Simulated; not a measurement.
## H_i (8-fold void) in SiO2 (P3_121), charge 0

How does the lattice of SiO2 (P3_121) respond to H_i (8-fold void) at charge 0, and which states lie at the filling edge? The model is a cell of 72 host atoms with 1 H put in.

Method: plane-wave PAW DFT, r2SCAN; relaxation and single points of a defect supercell.

### 1. Set-up

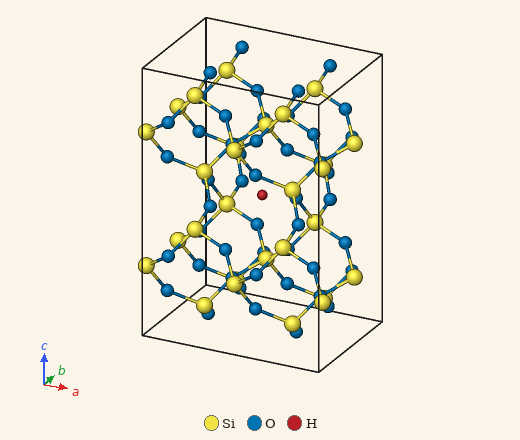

The cell as given, slightly off an axis (silicon yellow, oxygen blue, hydrogen red). Some periodic images of atoms are drawn too.

The cell holds 73 atoms: 24 Si, 48 O and 1 H. Cell: a = 9.842 Å, b = 9.842 Å, c = 10.833 Å, α = 90.0°, β = 90.0°, γ = 120.0°. It derives from SiO2 (space group P3_121). Nearest the centre at fractional (1.000, 0.173, 0.083): H73 at 0.00 Å, O54 at 2.26 Å, O6 at 2.26 Å, O59 at 2.27 Å, O7 at 2.27 Å, O13 at 2.39 Å, O44 at 2.39 Å, Si1 at 2.47 Å.

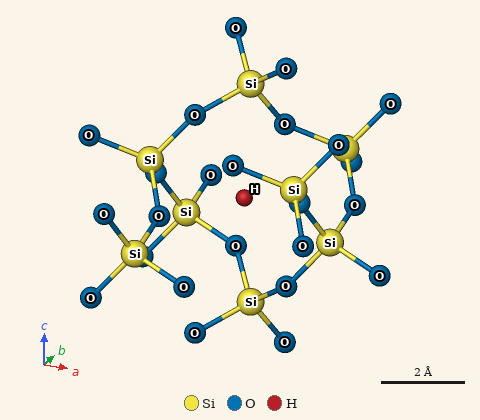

The atoms within 5 Å of the centre.

Known beforehand: the electronic dielectric constant, (2.49, 2.49, 2.52), and the static one, (4.62, 4.62, 4.85), from a response run on this crystal (DFPT, PBEsol) at that run's own cell.

The cell's shortest repeat is 9.8 Å.

Spin is on, and the cell's moment is fixed at 1 μB.

### 2. Relaxation, r2SCAN

Each atom starts 0.05 Å or so off its site in a random direction: a symmetric start keeps its symmetry, and would miss off-centre moves and Jahn–Teller distortions. Forces are taken at one point at (¼, ¼, ¼). The electron count is odd, so at least one spin is unpaired; this run locks the moment at 1 μB.

q0_M1.relax/input.yaml reads:

```yaml
crystal:
  lattice:
    - [9.84193665, 0.0, 0.0]
    - [-4.92096833, 8.52336716, 0.0]
    - [0.0, 0.0, 10.83277953]
  atoms:
    - { symbol: Si, position: [0.26550371, 0.26550371, 0.0] }
    - { symbol: Si, position: [0.0, 0.23449629, 0.33333333] }
    - { symbol: Si, position: [0.23449629, 0.0, 0.16666667] }
    - { symbol: O, position: [0.13450311, 0.20661616, 0.39230571] }
    - { symbol: O, position: [0.29338384, 0.42788695, 0.05897237] }
    - { symbol: O, position: [0.07211305, 0.36549689, 0.22563904] }
    - { symbol: O, position: [0.20661616, 0.13450311, 0.10769429] }
    - { symbol: O, position: [0.36549689, 0.07211305, 0.27436096] }
    - { symbol: O, position: [0.42788695, 0.29338384, 0.44102763] }
    - { symbol: Si, position: [0.26550371, 0.26550371, 0.5] }
    - { symbol: Si, position: [0.0, 0.23449629, 0.83333333] }
    - { symbol: Si, position: [0.23449629, 0.0, 0.66666667] }
    - { symbol: O, position: [0.13450311, 0.20661616, 0.89230571] }
    - { symbol: O, position: [0.29338384, 0.42788695, 0.55897237] }
    - { symbol: O, position: [0.07211305, 0.36549689, 0.72563904] }
    - { symbol: O, position: [0.20661616, 0.13450311, 0.60769429] }
    - { symbol: O, position: [0.36549689, 0.07211305, 0.77436096] }
    - { symbol: O, position: [0.42788695, 0.29338384, 0.94102763] }
    - { symbol: Si, position: [0.26550371, 0.76550371, 0.0] }
    - { symbol: Si, position: [0.0, 0.73449629, 0.33333333] }
    - { symbol: Si, position: [0.23449629, 0.5, 0.16666667] }
    - { symbol: O, position: [0.13450311, 0.70661616, 0.39230571] }
    - { symbol: O, position: [0.29338384, 0.92788695, 0.05897237] }
    - { symbol: O, position: [0.07211305, 0.86549689, 0.22563904] }
    - { symbol: O, position: [0.20661616, 0.63450311, 0.10769429] }
    - { symbol: O, position: [0.36549689, 0.57211305, 0.27436096] }
    - { symbol: O, position: [0.42788695, 0.79338384, 0.44102763] }
    - { symbol: Si, position: [0.26550371, 0.76550371, 0.5] }
    - { symbol: Si, position: [0.0, 0.73449629, 0.83333333] }
    - { symbol: Si, position: [0.23449629, 0.5, 0.66666667] }
    - { symbol: O, position: [0.13450311, 0.70661616, 0.89230571] }
    - { symbol: O, position: [0.29338384, 0.92788695, 0.55897237] }
    - { symbol: O, position: [0.07211305, 0.86549689, 0.72563904] }
    - { symbol: O, position: [0.20661616, 0.63450311, 0.60769429] }
    - { symbol: O, position: [0.36549689, 0.57211305, 0.77436096] }
    - { symbol: O, position: [0.42788695, 0.79338384, 0.94102763] }
    - { symbol: Si, position: [0.76550371, 0.26550371, 0.0] }
    - { symbol: Si, position: [0.5, 0.23449629, 0.33333333] }
    - { symbol: Si, position: [0.73449629, 0.0, 0.16666667] }
    - { symbol: O, position: [0.63450311, 0.20661616, 0.39230571] }
    - { symbol: O, position: [0.79338384, 0.42788695, 0.05897237] }
    - { symbol: O, position: [0.57211305, 0.36549689, 0.22563904] }
    - { symbol: O, position: [0.70661616, 0.13450311, 0.10769429] }
    - { symbol: O, position: [0.86549689, 0.07211305, 0.27436096] }
    - { symbol: O, position: [0.92788695, 0.29338384, 0.44102763] }
    - { symbol: Si, position: [0.76550371, 0.26550371, 0.5] }
    - { symbol: Si, position: [0.5, 0.23449629, 0.83333333] }
    - { symbol: Si, position: [0.73449629, 0.0, 0.66666667] }
    - { symbol: O, position: [0.63450311, 0.20661616, 0.89230571] }
    - { symbol: O, position: [0.79338384, 0.42788695, 0.55897237] }
    - { symbol: O, position: [0.57211305, 0.36549689, 0.72563904] }
    - { symbol: O, position: [0.70661616, 0.13450311, 0.60769429] }
    - { symbol: O, position: [0.86549689, 0.07211305, 0.77436096] }
    - { symbol: O, position: [0.92788695, 0.29338384, 0.94102763] }
    - { symbol: Si, position: [0.76550371, 0.76550371, 0.0] }
    - { symbol: Si, position: [0.5, 0.73449629, 0.33333333] }
    - { symbol: Si, position: [0.73449629, 0.5, 0.16666667] }
    - { symbol: O, position: [0.63450311, 0.70661616, 0.39230571] }
    - { symbol: O, position: [0.79338384, 0.92788695, 0.05897237] }
    - { symbol: O, position: [0.57211305, 0.86549689, 0.22563904] }
    - { symbol: O, position: [0.70661616, 0.63450311, 0.10769429] }
    - { symbol: O, position: [0.86549689, 0.57211305, 0.27436096] }
    - { symbol: O, position: [0.92788695, 0.79338384, 0.44102763] }
    - { symbol: Si, position: [0.76550371, 0.76550371, 0.5] }
    - { symbol: Si, position: [0.5, 0.73449629, 0.83333333] }
    - { symbol: Si, position: [0.73449629, 0.5, 0.66666667] }
    - { symbol: O, position: [0.63450311, 0.70661616, 0.89230571] }
    - { symbol: O, position: [0.79338384, 0.92788695, 0.55897237] }
    - { symbol: O, position: [0.57211305, 0.86549689, 0.72563904] }
    - { symbol: O, position: [0.70661616, 0.63450311, 0.60769429] }
    - { symbol: O, position: [0.86549689, 0.57211305, 0.77436096] }
    - { symbol: O, position: [0.92788695, 0.79338384, 0.94102763] }
    - { symbol: H, position: [1.0, 0.173454, 0.083333] }
  host:
    repeats: [2, 2, 2]
    atoms:
      - { symbol: Si, position: [0.53100741, 0.53100741, 0.0] }
      - { symbol: Si, position: [0.0, 0.46899259, 0.66666667] }
      # ... 7 more atoms of the perfect host
basis:
  ecutwfc: 500
  xc_grid: 2
hamiltonian:
  xc: r2scan
kpoints:
  mp_grid: { grid: [1, 1, 1], shift: [0.25, 0.25, 0.25] }
magnetization:
  spin_polarized: true
  initial_magnetization: 1
  spin_locking: { lock_magnetization: hard }
scf:
  occupations: { method: fixed }
  max_iter: 80
output:
  forces: true
  charged_corrections:
    epsilon: [2.49, 2.49, 2.52]
    static_epsilon: [4.62, 4.62, 4.85]
    defect_position: [1.0, 0.173454, 0.083333]
relax:
  f_tol: 0.02
  max_steps: 80
  random_displacement: { amplitude: 0.05, seed: 4832 }
checkpoint:
  write: "../q0_M1.relax.run"
  compress: false
  write_wavefunctions: true
  write_every: 100000
```

Command:

```sh
> dft run input.yaml --threads 4 --pin off --max-ram 7536MiB --backend cpu --events-out ev --progress --plain --runs-dir out
```

Numbers of over 12 decimals in the logs are rounded to 6 here.

Log:

```text
[... repeated set-up lines and file paths are left out, and long positions are rounded to six places ...]
Warning: This run holds its total moment fixed (magnetization.spin_locking.lock_magnetization: hard) and mixes its density by anderson or broyden (scf.mixing.algorithm, typed or taken by auto). [...]
Engine: dft, aarch64-unknown-linux-gnu
Pseudopotentials: kind: paw
Pseudopotential: Si, paw, valence charge 4, recommended cutoff 500 eV (meta_gga), Si.paw
Pseudopotential: O, paw, valence charge 6, recommended cutoff 500 eV (meta_gga), O.paw
Pseudopotential: H, paw, valence charge 1, recommended cutoff 500 eV (meta_gga), H.paw
Functional definition: r2SCAN
  parameter k0 = 0.174
  parameter k1 = 0.065
  parameter a1 = 4.9479
  exchange = r2scan_x(k0 = k0, k1 = k1, a1 = a1)
  correlation = r2scan_c
Crystal: 73 atoms, lattice volume = 908.723 Å³
Basis set: ecut = 500 eV, 23025 PW (Γ), exchange–correlation on 144×144×160 points (8 copies of the dense FFT grid, shifted against one another)
Bands: 266, of which v1, the nominal top of the filled ones, is band 193 counted from 1 (192 counted from 0)
Symmetry: 1 space group operations
k-points: 1
Non-local potential: Si, projectors of the file, l = 0: 2, l = 1: 2, l = 2: 2
Non-local potential: O, projectors of the file, l = 0: 2, l = 1: 2, l = 2: 1
Non-local potential: H, projectors of the file, l = 0: 2, l = 1: 1
PAW form: soft (Blöchl's): semilocal exchange-correlation on the pseudo side does not see the compensation charge
PAW frozen core: Si, regenerated for the run's functional (the file was generated under x = pbe(κ = 0.804, μ = 0.219515), c = pbe(β = 0.066725))
PAW frozen core: O, regenerated for the run's functional (the file was generated under x = pbe(κ = 0.804, μ = 0.219515), c = pbe(β = 0.066725))
PAW one-centre angular grid: Si, 302 points (default); XC on 160 Gauss nodes
PAW one-centre angular grid: O, 302 points (default); XC on 160 Gauss nodes
PAW one-centre angular grid: H, 302 points (default); XC on 160 Gauss nodes
Starting moments: Σ|m| = 1 μB on 73 of 73 sites
Initial wavefunctions: pseudopotential atomic-orbital guess
Functional: x = r2scan, c = r2scan; τ floored in thin density (d = 2e-4 eV/Å³)
SCF iter   1: F=—  HF=-42762.011574 eV  |F-HF|=—  |Δ(HF+E_count)|=         —  Δρ=6.56e-2 (↑6.48e-2 ↓6.56e-2)  dr2=1.41e2  dr2_τ=4.76e0  dr2_m=4.32e-1  M=1.000 μB ∫|m|=1.049 μB  β_m=1.20  ethr=3.10e-3  ⟨swp⟩=4.0  Hψ=1852  notcnv=0  defer=138
preconditioner: auto → Resta (q_TF=auto, 2.364 Å⁻¹)  ε∞=2.9  [insulator: Δε(μ)=4.045 eV  Ē_g=15.256 eV  n_scr=212 (ndim 8)  ℏωp=20.9 eV  f_vac=0.004  ε∞_Penn≈2.9]
spin=Collinear: Resta preconditioning applied to the charge; magnetization (m = ρ↑ − ρ↓) channel mixes plain (no charge-response kernel on spin).
SCF iter   2: F=—  HF=-42733.895630 eV  |F-HF|=—  |Δ(HF+E_count)|=    2.81e1  Δρ=3.27e-2 (↑3.25e-2 ↓3.27e-2)  dr2=3.63e1  dr2_τ=4.94e-1  dr2_m=2.90e-3  M=1.000 μB ∫|m|=1.108 μB  β_m=1.20  ethr=3.10e-3  ⟨swp⟩=3.5  Hψ=951  notcnv=0  defer=142  κ⁻¹=1.0e0(r=1)
SCF iter   3: F=—  HF=-42730.946566 eV  |F-HF|=—  |Δ(HF+E_count)|=    2.95e0  Δρ=1.68e-2 (↑1.66e-2 ↓1.68e-2)  dr2=4.97e0  dr2_τ=1.17e-1  dr2_m=3.09e-3  M=1.000 μB ∫|m|=1.096 μB  β_m=1.20  ethr=3.10e-3  ⟨swp⟩=3.0  Hψ=917  notcnv=0  defer=142  κ⁻¹=5.8e-2(r=2)
SCF iter   4: F=—  HF=-42731.653013 eV  |F-HF|=—  |Δ(HF+E_count)|=   7.06e-1  Δρ=1.06e-2 (↑1.06e-2 ↓1.06e-2)  dr2=1.73e0  dr2_τ=5.75e-2  dr2_m=7.60e-4  M=1.000 μB ∫|m|=1.078 μB  β_m=1.20  ethr=1.29e-3  ⟨swp⟩=2.0  Hψ=475  notcnv=0  defer=142  κ⁻¹=7.3e-3(r=3)
SCF iter   5: F=—  HF=-42732.085154 eV  |F-HF|=—  |Δ(HF+E_count)|=   4.32e-1  Δρ=1.29e-3 (↑1.29e-3 ↓1.29e-3)  dr2=4.24e-2  dr2_τ=1.08e-3  dr2_m=1.12e-3  M=1.000 μB ∫|m|=1.074 μB  β_m=1.20  ethr=4.49e-4  ⟨swp⟩=3.5  Hψ=693  notcnv=0  defer=142  κ⁻¹=5.0e-4(r=4)
SCF iter   6: F=—  HF=-42732.111011 eV  |F-HF|=—  |Δ(HF+E_count)|=   2.59e-2  Δρ=9.52e-4 (↑9.52e-4 ↓9.50e-4)  dr2=2.08e-2  dr2_τ=5.44e-4  dr2_m=3.49e-5  M=1.000 μB ∫|m|=1.067 μB  β_m=1.20  ethr=1.10e-5  ⟨swp⟩=4.0  Hψ=680  notcnv=0  defer=143  κ⁻¹=6.2e-5(r=5)
SCF iter   7: F=—  HF=-42732.121342 eV  |F-HF|=—  |Δ(HF+E_count)|=   1.03e-2  Δρ=3.25e-4 (↑3.13e-4 ↓3.25e-4)  dr2=2.13e-3  dr2_τ=5.39e-5  dr2_m=6.78e-5  M=1.000 μB ∫|m|=1.068 μB  β_m=1.20  ethr=5.41e-6  ⟨swp⟩=2.5  Hψ=641  notcnv=0  defer=143  κ⁻¹=2.2e-5(r=6)
SCF iter   8: F=—  HF=-42732.124574 eV  |F-HF|=—  |Δ(HF+E_count)|=   3.23e-3  Δρ=1.47e-4 (↑1.42e-4 ↓1.47e-4)  dr2=4.74e-4  dr2_τ=8.73e-6  dr2_m=2.05e-6  M=1.000 μB ∫|m|=1.065 μB  β_m=1.20  ethr=5.54e-7  ⟨swp⟩=2.5  Hψ=689  notcnv=0  defer=143  κ⁻¹=3.0e-6(r=7)
SCF iter   9: F=—  HF=-42732.124830 eV  |F-HF|=—  |Δ(HF+E_count)|=   2.57e-4  Δρ=6.86e-5 (↑6.86e-5 ↓6.67e-5)  dr2=1.08e-4  dr2_τ=2.13e-6  dr2_m=1.31e-6  M=1.000 μB ∫|m|=1.065 μB  β_m=1.20  ethr=1.23e-7  ⟨swp⟩=2.5  Hψ=685  notcnv=0  defer=143  κ⁻¹=8.9e-7(r=8)
SCF iter  10: F=—  HF=-42732.124919 eV  |F-HF|=—  |Δ(HF+E_count)|=   8.90e-5  Δρ=2.40e-5 (↑2.39e-5 ↓2.40e-5)  dr2=1.23e-5  dr2_τ=3.76e-7  dr2_m=8.41e-8  M=1.000 μB ∫|m|=1.065 μB  β_m=1.20  ethr=2.82e-8  ⟨swp⟩=2.0  Hψ=682  notcnv=0  defer=143  κ⁻¹=4.4e-7(r=8)
SCF iter  11: F=-42732.124937 eV  HF=-42732.124932 eV  |F-HF|=4.49e-6  |Δ(HF+E_count)|=   1.27e-5  Δρ=1.24e-5 (↑1.22e-5 ↓1.24e-5)  dr2=3.14e-6  dr2_τ=9.71e-8  dr2_m=1.38e-8  M=1.000 μB ∫|m|=1.065 μB  ethr=2.60e-9  ⟨swp⟩=3.0  Hψ=1310  notcnv=0
SCF 1 converged in 11 iterations: F = -42732.124937 eV  dr2 = 3.14e-6
  greatest PAW one-centre occupation: 0.876 electrons in one spin orbital (limit 2), on the O atom at site 6 (counted from 0), in its partial waves of l = 0
relax step   1: F+E_penalty+E_count = -42732.12493665 eV  Δ(F+E_penalty+E_count) = +0.000e0 eV  max|allowed force component| = 4.712e0 eV/Å  Δτ_max = 0.0000 Å  (11 SCF iters, dr2 threshold 1.00e-5 eV, accepted)
[...]
relax step   2: F+E_penalty+E_count = -42734.24251973 eV  Δ(F+E_penalty+E_count) = -2.118e0 eV  max|allowed force component| = 2.882e0 eV/Å  Δτ_max = 0.1318 Å  (8 SCF iters, dr2 threshold 1.00e-4 eV, accepted)
relax step   3: F+E_penalty+E_count = -42735.46106063 eV  Δ(F+E_penalty+E_count) = -1.219e0 eV  max|allowed force component| = 6.846e-1 eV/Å  Δτ_max = 0.1469 Å  (8 SCF iters, dr2 threshold 1.00e-4 eV, accepted)
relax step   4: F+E_penalty+E_count = -42735.63078353 eV  Δ(F+E_penalty+E_count) = -1.697e-1 eV  max|allowed force component| = 1.400e-1 eV/Å  Δτ_max = 0.0762 Å  (7 SCF iters, dr2 threshold 2.93e-5 eV, accepted)
relax step   5: F+E_penalty+E_count = -42735.63651064 eV  Δ(F+E_penalty+E_count) = -5.727e-3 eV  max|allowed force component| = 3.754e-2 eV/Å  Δτ_max = 0.0296 Å  (8 SCF iters, dr2 threshold 1.22e-6 eV, accepted)
[...]
relax step   6: F+E_penalty+E_count = -42735.63703972 eV  Δ(F+E_penalty+E_count) = -5.291e-4 eV  max|allowed force component| = 1.526e-2 eV/Å  Δτ_max = 0.0313 Å  (8 SCF iters, accepted)
NSCF: frozen V_eff on 1 k-points
the band table was solved once a step of the walk had ended and its energy, with any forces and stress, was formed, with the checks that follow a solve (2794 applications of the Hamiltonian). They found nothing against the state; [...]
iter 1 solved again at ethr=9.04e-12 eV; its pass at ethr=3.10e-3 eV (dr2=3.48e-8 eV) is discarded
SCF iter   1: F=—  HF=-42735.637040 eV  |F-HF|=—  |Δ(HF+E_count)|=         —  Δρ=1.34e-6 (↑1.31e-6 ↓1.34e-6)  dr2=3.48e-8  dr2_τ=7.39e-10  dr2_m=1.62e-10  M=1.000 μB ∫|m|=1.063 μB  β_m=1.20  ethr=9.04e-12  ⟨swp⟩=1.0  Hψ=1476  notcnv=0
SCF iter   2: F=-42735.637040 eV  HF=-42735.637040 eV  |F-HF|=4.57e-8  |Δ(HF+E_count)|=   2.82e-8  Δρ=9.74e-7 (↑9.74e-7 ↓9.65e-7)  dr2=2.02e-8  dr2_τ=3.81e-10  dr2_m=6.43e-12  M=1.000 μB ∫|m|=1.063 μB  ethr=9.04e-12  ⟨swp⟩=3.0  Hψ=927  notcnv=0
SCF 7 converged in 2 iterations: F = -42735.637040 eV  dr2 = 2.02e-8
NSCF: frozen V_eff on 1 k-points
the band table was solved once a step of the walk had ended and its energy, with any forces and stress, was formed, with the checks that follow a solve (1786 applications of the Hamiltonian). They found nothing against the state; [...]
SCF converged after 2 iterations
Stability not checked: this state was not tested for a lower state beside it, because the mixer in use, unlike msr1, does not test its closes by its own steps (another_mixer; see scf.mixing.algorithm and scf.lower_state_search)
Magnetization: 1.0000 μB (193.0000 up, 192.0000 down)
Absolute magnetization: 1.0632 μB (∫|ρ↑−ρ↓|, with the PAW one-centre terms)
Spin contamination: 0.0020 ħ² per cell (⟨S²⟩ above its minimum at these occupations)
Per-site moments (μB) at R_I (Å): [(-0.000706376, 0.664672), (-0.0001783, 0.665357), (0.000495742, 0.663607), [... 70 left out ...]
Free energy (F): -42735.637040 eV
Harris-Foulkes:  -42735.637040 eV  (|F-HF|=4.57e-8)
Internal energy: -42735.637040 eV  (E = F + TS)
E sigma→0 (E₀):  -42735.637040 eV
Fermi energy:    3.521415 (↑ 3.521415, ↓ 2.020919) eV
--- Per-component energies (eV) ---
  E_band       = -1925.649448
  E_kinetic    = 9738.240365
  E_local      = -23592.048665  (includes V_loc(G=0)·N_el)
  E_nonlocal   = 2833.016504
  E_hartree    = 8487.410735
  E_xc         = -4812.834632
  E_vxc        = -6370.378631  (∫ρ·V_xc dr)
  E_paw        = -20205.236914  (= ΣΔE_a)
  E_vpaw       = -1908.934149  (= ΣTr[D̂ρ^β])
  E_aug_tail   = 0.050703  (compensation charges beyond the density's cutoff)
  E_vtau       = 399.582748  (kinetic-family band-sum trace: ∫τ·v_τ [+ j·A + Jᵃ·Aᵃ] dr)
  E_ewald      = -15180.867580
  E_core_change = -3.367556  (= ΣΔE_core)
  E_smearing   = -0.000000  (= −TS)
  E_closure    = -0.000000  (closes the sum)
  Σ components = -42735.637040   (vs F -42735.637040, Δ=0.00e0)
--- Forces (eV/Å), atoms counted from 1 ---
  atom   1  Si    -0.00507885    -0.00256278     0.00048324
  atom   2  Si    -0.00066433     0.00418279    -0.01047307
  [... 2 atoms left out ...]
  atom   5  O      0.00261611    -0.00025120     0.00278728
  atom   6  O      0.00271651    -0.00066515     0.00033282
  atom   7  O      0.00887494     0.00586008    -0.00500470
  [... 5 atoms left out ...]
  atom  13  O      0.00525800     0.00062409    -0.00397872
  [... 25 atoms left out ...]
  atom  39  Si     0.00585465     0.00940454    -0.00298593
  [... 4 atoms left out ...]
  atom  44  O     -0.00739189    -0.00820781     0.00090245
  [... 9 atoms left out ...]
  atom  54  O      0.00118951    -0.00136328    -0.00214406
  [... 4 atoms left out ...]
  atom  59  O     -0.01139997    -0.00386965     0.00710453
  [... 13 atoms left out ...]
  atom  73  H     -0.00267417     0.00350676    -0.00028799
  max |Σ_I F_I| component: 3.23e-3 eV/Å
--- Band table (eV) ---
  k-point 0 ↑: bands = ["-18.1470", "-17.9923", "-17.9857", "-17.9375", [... 258 left out ...] "15.0549", "15.0895", "15.1170", "15.1701"]
  k-point 0 ↓: bands = ["-18.1417", "-17.9850", "-17.9828", "-17.9316", [... 258 left out ...] "15.0851", "15.1208", "15.1372", "15.1816"]
--- Relaxed structure (6 steps of the walk, 6 accepted, 0 SCFs on fresh bases) ---
  F+E_penalty+E_count = -42735.63703972 eV   max|allowed force component| = 1.526e-2 eV/Å
  atoms:
    - { symbol: Si, position: [0.267527, 0.268247, -0.000608] }
    - { symbol: Si, position: [-0.001306, 0.234022, 0.335170] }
    [... 2 atoms left out ...]
    - { symbol: O, position: [0.291518, 0.427330, 0.061930] }
    - { symbol: O, position: [0.071522, 0.370231, 0.231340] }
    - { symbol: O, position: [0.215748, 0.135831, 0.105330] }
    [... 5 atoms left out ...]
    - { symbol: O, position: [0.137900, 0.210656, 0.890070] }
    [... 25 atoms left out ...]
    - { symbol: Si, position: [0.732486, 0.000576, 0.166366] }
    [... 4 atoms left out ...]
    - { symbol: O, position: [0.861893, 0.072678, 0.275836] }
    [... 9 atoms left out ...]
    - { symbol: O, position: [0.928230, 0.298621, 0.934311] }
    [... 4 atoms left out ...]
    - { symbol: O, position: [0.784658, 0.920249, 0.060474] }
    [... 13 atoms left out ...]
    - { symbol: H, position: [1.000094, 0.167805, 0.082943] }
```

Elapsed: 3.6 min, on 4 threads of Arm Neoverse V2, shared host; peak memory 3.6 GiB.

(Continued in part 2 of 2.)

[Logs are printed without paths, hosts, clocks, repeated set-up lines and the standing remarks that a program may print on its own settings, such as how far it seeks lower states.]

[Hosts, paths, dates, database ids (printed as entryN), source tags and the programs' standing remarks are cut or masked in the printed files.]

[A defect's name tells the site on which it was built; relaxed atoms can leave that site.]

[For some hosts the program warned that the k-mesh of the response run may be too coarse for force constants and the static dielectric constant; such warnings are not shown here.]
